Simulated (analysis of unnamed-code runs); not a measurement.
# Levels of In_Se in a monolayer of InSe

In on a Se site (In_Se) in a single layer of InSe, cut from the C2/m crystal, in a cell of 32 atoms before the defect (LDA). Dots mark filled levels, one electron each.

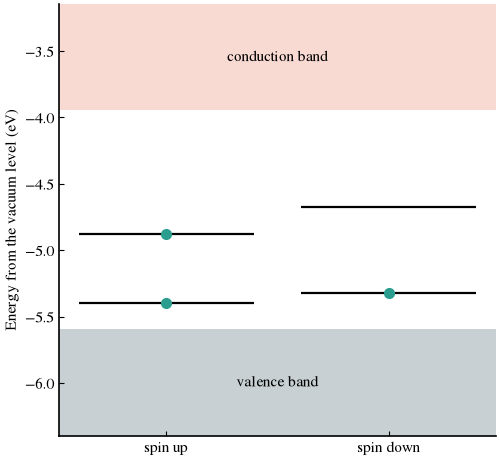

The host's gap runs from 5.60 to 3.95 eV below the vacuum, so it is 1.65 eV wide. Gaps by LDA fall short of measured ones as a rule, and spin–orbit coupling, left out here, shifts the band edges too. More than 0.15 eV from its edges the defect has three filled levels, 0.20 eV (spin up), 0.27 eV (spin down) and 0.72 eV (spin up) above the valence edge, and one empty one, 0.92 eV (spin down) above the valence edge. With a total moment of 1 μB the two spins have different levels. The neutral defect costs 2.25 eV under In-rich and 3.65 eV under Se-rich conditions. The layer was cut from the bulk crystal; whether it can stand alone isn't tested. These are one-particle levels of the neutral defect at the zone centre; they show where charge could go, not at which Fermi level the charge changes.

Values given without a source come from calculations.

Wall times in the study that this comes from, which may hold more runs than are used here (cutoff 420 eV), all on 1 × NVIDIA GB200 (shared by up to 2 runs) with 32 threads of Arm Neoverse V2, shared host:

| run | level | formula | atoms | charge | k-mesh | runs | wall time |
| --- | --- | --- | --- | --- | --- | --- | --- |
| cell relaxation | LDA | InSe | 4 | 0 | 9×9×1 | 1 | 8.7 s |
| SCF | LDA | InSe | 32 | 0 | 2×3×1 | 1 | 2.1 s |
| relaxation of atoms | LDA | InSe | 32 | 0 | 2×3×1 | 1 | 5.6 s |
| SCF and bands | LDA | InSe | 4 | 0 | 8×6×1 | 1 | 5.1 s |
| relaxation of atoms | LDA, spin-polarised | In17Se15 | 32 | 0 | 2×3×1 | 2 | 17 to 32 s each |
| relaxation of atoms | LDA | In17Se15 | 32 | +1 | 2×3×1 | 1 | 13 s |
| SCF | LDA, spin-polarised | In17Se15 | 32 | 0 | 2×3×1 | 2 | 22 to 27 s each |
| SCF | LDA | In17Se15 | 32 | +1 | 2×3×1 | 1 | 8.3 s |
